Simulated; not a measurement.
# C6H6: a spread of methods and bases

Aim: run C6H6 under a spread of inputs, and see what each costs and gives.

Program: an electronic-structure code, Gaussian basis. Level of theory: the settings change from run to run. These are calculated values, not measurements.

### Step 1. The geometry

The geometry comes from an earlier relaxation with PBE0-D4 in a triple-zeta def2 set; it is a stationary point, not always the lowest conformer.

12 atoms, charge 0, spin multiplicity 1.

Atoms are counted from 1 here; the program's logs count them from 0.

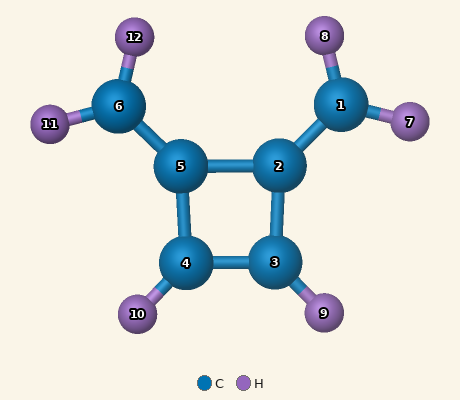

The geometry (carbon blue, hydrogen purple); atoms are numbered from 1 in the order of the file.

### Step 2. B97M-V/def2-mTZVPP

Set apart from the defaults: atoms shaken by 0.03 Å, relativity set to none, high accuracy.

in.yaml reads:

```yaml
crystal:
  periodic: [false, false, false]
  atoms:
    - {symbol: C, position_ang: [0.242461, -1.903324, 0.427634]}
    - {symbol: C, position_ang: [0.414304, -0.573485, 0.308137]}
    - {symbol: C, position_ang: [1.341438, 0.422652, 0.794562]}
    - {symbol: C, position_ang: [0.580869, 1.463666, 0.279709]}
    - {symbol: C, position_ang: [-0.455665, 0.530359, -0.303290]}
    - {symbol: C, position_ang: [-1.533441, 0.664132, -1.021045]}
    - {symbol: H, position_ang: [1.036246, -2.498593, 0.915011]}
    - {symbol: H, position_ang: [-0.533243, -2.382371, -0.077739]}
    - {symbol: H, position_ang: [2.263145, 0.438117, 1.318142]}
    - {symbol: H, position_ang: [0.695059, 2.500409, 0.157178]}
    - {symbol: H, position_ang: [-1.893844, 1.615689, -1.307100]}
    - {symbol: H, position_ang: [-2.103082, -0.219761, -1.258074]}
basis:
  gaussian: {orbitals: def2-mTZVPP}
hamiltonian: {xc: {name: B97M-V}, pseudopotentials: {relativity: none}}
accuracy: high
output: {forces: true}
```

Command:

```bash
> dft run in.yaml --threads 4 --pin off --events-out ev --progress --plain --max-ram 10444MiB
```

Log (excerpt; [...] marks lines left out):

```text
Functional definition: B97M-V
  name "B97M-V"
  cite "Mardirossian & Head-Gordon, J. Chem. Phys. 142, 074111 (2015) doi:10.1063/1.4907719"
  cite "Becke, J. Chem. Phys. 107, 8554 (1997) doi:10.1063/1.475007"
  cite "Vydrov & Van Voorhis, J. Chem. Phys. 133, 244103 (2010) doi:10.1063/1.3521275"
  # Of w^i u^j: cxij and so on, Table III.
[...]
  gx(w, u) = cx00 + cx01*u + cx02*u^2 + (cx10 + cx11*u)*w
  gss(w, u) = css00 + css02*u^2 + css10*w + (css32*w^3 + css42*w^4)*u^2
  gos(w, u) = cos00 + cos01*u + cos03*u^3 + cos10*w + cos32*w^3*u^2
[...]
      + integral(e_c_pw_mod_opposite_spin*gos(b97_w_opposite, b97_u_opposite)) + vv10(b, c)
3190 factors; integrals over basis functions are off by at most 2.4e-8 eV
[...]
mean field -6318.92771889 eV, -232.2163105463 hartree, gradient 5.5e-8 eV, S^2 0.000000; 0 other end points of the search recorded, 0 dependent functions left out
[...]
reference -6318.92772456 eV, -232.2163107545 hartree; 21, 21 occupied and 123, 123 virtual orbitals, 3190 factors
Total energy: -6318.92772456 eV, -232.2163107545 hartree
Atom 0 at     0.242461    -1.903324     0.427634 Å, force     2.315420     1.268043     0.571017 eV/Å
Atom 1 at     0.414304    -0.573485     0.308137 Å, force    -1.406148    -1.288113    -0.046680 eV/Å
Atom 2 at     1.341438     0.422652     0.794562 Å, force    -1.488199     1.983817    -1.007231 eV/Å
Atom 3 at     0.580869     1.463666     0.279709 Å, force    -0.073112    -2.523568    -0.383802 eV/Å
Atom 4 at    -0.455665     0.530359    -0.303290 Å, force     3.100726     0.437718     1.806047 eV/Å
Atom 5 at    -1.533441     0.664132    -1.021045 Å, force    -0.768900    -1.000249    -0.135687 eV/Å
Atom 6 at     1.036246    -2.498593     0.915011 Å, force    -0.807961     0.305521    -0.320298 eV/Å
Atom 7 at    -0.533243    -2.382371    -0.077739 Å, force    -1.088686    -0.747308    -0.475931 eV/Å
Atom 8 at     2.263145     0.438117     1.318142 Å, force     0.487495    -0.295862     0.329357 eV/Å
Atom 9 at     0.695059     2.500409     0.157178 Å, force     0.225421     1.111170     0.220093 eV/Å
Atom 10 at    -1.893844     1.615689    -1.307100 Å, force    -0.334182     0.650415    -0.282614 eV/Å
Atom 11 at    -2.103082    -0.219761    -1.258074 Å, force    -0.161873     0.098416    -0.274272 eV/Å
Dipole moment:     0.100305     0.113213     0.016098 e Å
```

It took 13 s on 4 threads of Intel Xeon 6975P-C, shared host; peak memory 0.85 GiB.

Largest force 3.615 eV/Å, dipole 0.73 D.

### Step 3. HSE06/def2-mTZVP

Options: D3(BJ) dispersion.

in.yaml reads:

```yaml
crystal:
  periodic: [false, false, false]
  atoms:
    - {symbol: C, position_ang: [0.267835, -1.893166, 0.378437]}
    - {symbol: C, position_ang: [0.381535, -0.575317, 0.299569]}
    - {symbol: C, position_ang: [1.324233, 0.458180, 0.763373]}
    - {symbol: C, position_ang: [0.604345, 1.462179, 0.207528]}
    - {symbol: C, position_ang: [-0.417560, 0.539366, -0.317855]}
    - {symbol: C, position_ang: [-1.538880, 0.627502, -1.018386]}
    - {symbol: H, position_ang: [1.004658, -2.492726, 0.899653]}
    - {symbol: H, position_ang: [-0.568449, -2.409144, -0.077858]}
    - {symbol: H, position_ang: [2.243357, 0.420868, 1.333046]}
    - {symbol: H, position_ang: [0.726410, 2.536305, 0.162138]}
    - {symbol: H, position_ang: [-1.917441, 1.583876, -1.359089]}
    - {symbol: H, position_ang: [-2.110052, -0.257925, -1.270545]}
basis:
  gaussian: {orbitals: def2-mTZVP}
hamiltonian: {xc: {name: HSE06}, dispersion: d3bj}
```

The command is unchanged.

Log (excerpt; [...] marks lines left out):

```text
Functional definition: HSE06
  name "HSE06"
  cite "Heyd, Scuseria & Ernzerhof, J. Chem. Phys. 118, 8207 (2003) doi:10.1063/1.1564060"
  cite "Krukau, Vydrov, Izmaylov & Scuseria, J. Chem. Phys. 125, 224106 (2006) doi:10.1063/1.2404663"
  cite "Heyd & Scuseria, J. Chem. Phys. 120, 7274 (2004) doi:10.1063/1.1668634"
  cite "Ernzerhof & Perdew, J. Chem. Phys. 109, 3313 (1998) doi:10.1063/1.476928"
  cite "Perdew, Burke & Ernzerhof, Phys. Rev. Lett. 77, 3865 (1996) doi:10.1103/PhysRevLett.77.3865"
  parent pbe
[...]
  # The whole range is PBE's own exchange, as in plane waves. The composition of these papers is wPBEh.
[...]
1368 factors; their error is unknown
126 factors; integrals over basis functions are off by at most 3.0e-7 eV
[...]
mean field -6310.48954470 eV, -231.9062133642 hartree, gradient 1.9e-5 eV, S^2 0.000000; 0 other end points of the search recorded, 0 dependent functions left out
reference -6310.48958796 eV, -231.9062149541 hartree; 21, 21 occupied and 111, 111 virtual orbitals, 1368 factors
Total energy: -6310.65948183 eV, -231.9124584388 hartree
```

It took 0.85 s on 4 threads of Intel Xeon 6975P-C, shared host.

### Step 4. B97M-V/cc-pVTZ-DK

This run has a point charge of 1.00 e beside it.

in.yaml, as its differences from that of step 3:

```diff
@@ -16,3 +16,4 @@
 basis:
-  gaussian: {orbitals: def2-mTZVP}
-hamiltonian: {xc: {name: HSE06}, dispersion: d3bj}
+  gaussian: {orbitals: cc-pVTZ-DK, point_charges: [{charge: 1.00, position_ang: [4.914, 0.507, -0.605]}]}
+hamiltonian: {xc: {name: B97M-V}}
+output: {forces: true}
```

The command is unchanged.

Log (excerpt; [...] marks lines left out):

```text
Functional definition: B97M-V
  name "B97M-V"
  cite "Mardirossian & Head-Gordon, J. Chem. Phys. 142, 074111 (2015) doi:10.1063/1.4907719"
  cite "Becke, J. Chem. Phys. 107, 8554 (1997) doi:10.1063/1.475007"
  cite "Vydrov & Van Voorhis, J. Chem. Phys. 133, 244103 (2010) doi:10.1063/1.3521275"
  # Of w^i u^j: cxij and so on, Table III.
[...]
  gx(w, u) = cx00 + cx01*u + cx02*u^2 + (cx10 + cx11*u)*w
  gss(w, u) = css00 + css02*u^2 + css10*w + (css32*w^3 + css42*w^4)*u^2
  gos(w, u) = cos00 + cos01*u + cos03*u^3 + cos10*w + cos32*w^3*u^2
[...]
      + integral(e_c_pw_mod_opposite_spin*gos(b97_w_opposite, b97_u_opposite)) + vv10(b, c)
1350 factors; their error is unknown
[...]
mean field -6322.01858650 eV, -232.3298978356 hartree, gradient 5.8e-5 eV, S^2 0.000000; 0 other end points of the search recorded, 0 dependent functions left out
[...]
Atom 2 at     1.324233     0.458180     0.763373 Å, force     0.096674    -0.186972    -0.167533 eV/Å
Atom 3 at     0.604345     1.462179     0.207528 Å, force    -0.068394     0.263331    -0.158890 eV/Å
Atom 4 at    -0.417560     0.539366    -0.317855 Å, force     0.197684    -0.036539     0.152743 eV/Å
Atom 5 at    -1.538880     0.627502    -1.018386 Å, force    -0.076422     0.040779    -0.079576 eV/Å
Atom 6 at     1.004658    -2.492726     0.899653 Å, force    -0.197044     0.090370    -0.082348 eV/Å
Atom 7 at    -0.568449    -2.409144    -0.077858 Å, force     0.204683     0.100359     0.134512 eV/Å
Atom 8 at     2.243357     0.420868     1.333046 Å, force    -0.143703     0.015513     0.107281 eV/Å
Atom 9 at     0.726410     2.536305     0.162138 Å, force    -0.075399    -0.191367     0.035586 eV/Å
Atom 10 at    -1.917441     1.583876    -1.359089 Å, force     0.067496    -0.233789     0.081195 eV/Å
Atom 11 at    -2.110052    -0.257925    -1.270545 Å, force     0.118902     0.217818     0.061623 eV/Å
Dipole moment:    -0.314929     0.045318    -0.025413 e Å
```

It took 4.8 s on 4 threads of Intel Xeon 6975P-C, shared host.

Largest force 0.315 eV/Å, dipole 1.53 D.

### Step 5. B97M-V/def2-mTZVP

Options: relativity set to none.

in.yaml, as its differences from that of step 4:

```diff
@@ -16,4 +16,4 @@
 basis:
-  gaussian: {orbitals: cc-pVTZ-DK, point_charges: [{charge: 1.00, position_ang: [4.914, 0.507, -0.605]}]}
-hamiltonian: {xc: {name: B97M-V}}
+  gaussian: {orbitals: def2-mTZVP}
+hamiltonian: {xc: {name: B97M-V}, pseudopotentials: {relativity: none}}
 output: {forces: true}
```

The command is unchanged.

Log (excerpt; [...] marks lines left out):

```text
Functional definition: B97M-V
  name "B97M-V"
  cite "Mardirossian & Head-Gordon, J. Chem. Phys. 142, 074111 (2015) doi:10.1063/1.4907719"
  cite "Becke, J. Chem. Phys. 107, 8554 (1997) doi:10.1063/1.475007"
  cite "Vydrov & Van Voorhis, J. Chem. Phys. 133, 244103 (2010) doi:10.1063/1.3521275"
  # Of w^i u^j: cxij and so on, Table III.
[...]
  gx(w, u) = cx00 + cx01*u + cx02*u^2 + (cx10 + cx11*u)*w
  gss(w, u) = css00 + css02*u^2 + css10*w + (css32*w^3 + css42*w^4)*u^2
  gos(w, u) = cos00 + cos01*u + cos03*u^3 + cos10*w + cos32*w^3*u^2
[...]
      + integral(e_c_pw_mod_opposite_spin*gos(b97_w_opposite, b97_u_opposite)) + vv10(b, c)
1368 factors; their error is unknown
[...]
mean field -6318.81161055 eV, -232.2120436435 hartree, gradient 1.4e-5 eV, S^2 0.000000; 0 other end points of the search recorded, 0 dependent functions left out
[...]
Atom 2 at     1.324233     0.458180     0.763373 Å, force    -0.043734    -0.117222    -0.013828 eV/Å
Atom 3 at     0.604345     1.462179     0.207528 Å, force    -0.105246    -0.031370    -0.061441 eV/Å
Atom 4 at    -0.417560     0.539366    -0.317855 Å, force     0.172119     0.039926     0.102033 eV/Å
Atom 5 at    -1.538880     0.627502    -1.018386 Å, force    -0.030051     0.001276    -0.018250 eV/Å
Atom 6 at     1.004658    -2.492726     0.899653 Å, force    -0.108711     0.036755    -0.071087 eV/Å
Atom 7 at    -0.568449    -2.409144    -0.077858 Å, force     0.110972     0.023292     0.065378 eV/Å
Atom 8 at     2.243357     0.420868     1.333046 Å, force    -0.089429    -0.000126    -0.054564 eV/Å
Atom 9 at     0.726410     2.536305     0.162138 Å, force    -0.014825    -0.103667     0.002080 eV/Å
Atom 10 at    -1.917441     1.583876    -1.359089 Å, force     0.012587    -0.132383     0.022521 eV/Å
Atom 11 at    -2.110052    -0.257925    -1.270545 Å, force     0.037960     0.124822     0.009279 eV/Å
Dipole moment:     0.096382     0.096005     0.048580 e Å
```

Run time: 2.6 s. Hardware: 4 threads of Intel Xeon 6975P-C, shared host.

Largest force 0.204 eV/Å, dipole 0.69 D.

### Step 6. SVWN5/6-31++G**

This run has atoms shaken by 0.03 Å, relativity set to scalar.

in.yaml reads:

```yaml
crystal:
  periodic: [false, false, false]
  atoms:
    - {symbol: C, position_ang: [0.268710, -1.886141, 0.337357]}
    - {symbol: C, position_ang: [0.427980, -0.571573, 0.280732]}
    - {symbol: C, position_ang: [1.311466, 0.484972, 0.771974]}
    - {symbol: C, position_ang: [0.622033, 1.476731, 0.176914]}
    - {symbol: C, position_ang: [-0.412462, 0.495762, -0.330353]}
    - {symbol: C, position_ang: [-1.560179, 0.652089, -1.015820]}
    - {symbol: H, position_ang: [0.957742, -2.438714, 0.867648]}
    - {symbol: H, position_ang: [-0.594786, -2.440803, -0.013551]}
    - {symbol: H, position_ang: [2.221301, 0.394982, 1.351651]}
    - {symbol: H, position_ang: [0.691242, 2.507289, 0.254148]}
    - {symbol: H, position_ang: [-1.936970, 1.588240, -1.320102]}
    - {symbol: H, position_ang: [-2.095188, -0.292699, -1.247552]}
basis:
  gaussian: {orbitals: "6-31++G**"}
hamiltonian: {xc: {name: SVWN5}, pseudopotentials: {relativity: scalar}}
```

Same command.

Log:

```text
Functional definition: SVWN5
  name "SVWN5"
  cite "Dirac, Proc. Camb. Phil. Soc. 26, 376 (1930) doi:10.1017/S0305004100016108"
  cite "Slater, Phys. Rev. 81, 385 (1951) doi:10.1103/PhysRev.81.385"
  cite "Vosko, Wilk & Nusair, Can. J. Phys. 58, 1200 (1980) doi:10.1139/p80-159"
  exchange = slater_x
  correlation = vwn5_c
1512 factors; their error is unknown
mean field evaluation 1: about -6243.2210 eV, gradient 8.0e1 eV
mean field evaluation 2: about -6212.5684 eV, gradient 1.3e2 eV
mean field evaluation 4: about -6259.2937 eV, gradient 2.4e1 eV
mean field evaluation 8: about -6260.7477 eV, gradient 2.0e-1 eV
mean field evaluation 16: about -6260.6223 eV, gradient 6.9e-4 eV
mean field -6260.62232275 eV, -230.0736267590 hartree, gradient 7.0e-5 eV, S^2 0.000000; 0 other end points of the search recorded, 0 dependent functions left out
reference -6260.62240645 eV, -230.0736298346 hartree; 21, 21 occupied and 129, 129 virtual orbitals, 1512 factors
Total energy: -6260.62240645 eV, -230.0736298346 hartree
Relativity: scalar
```

Run time: 0.6 s. Hardware: 4 threads of Intel Xeon 6975P-C, shared host.

(Part 1 of 2 ends here.)
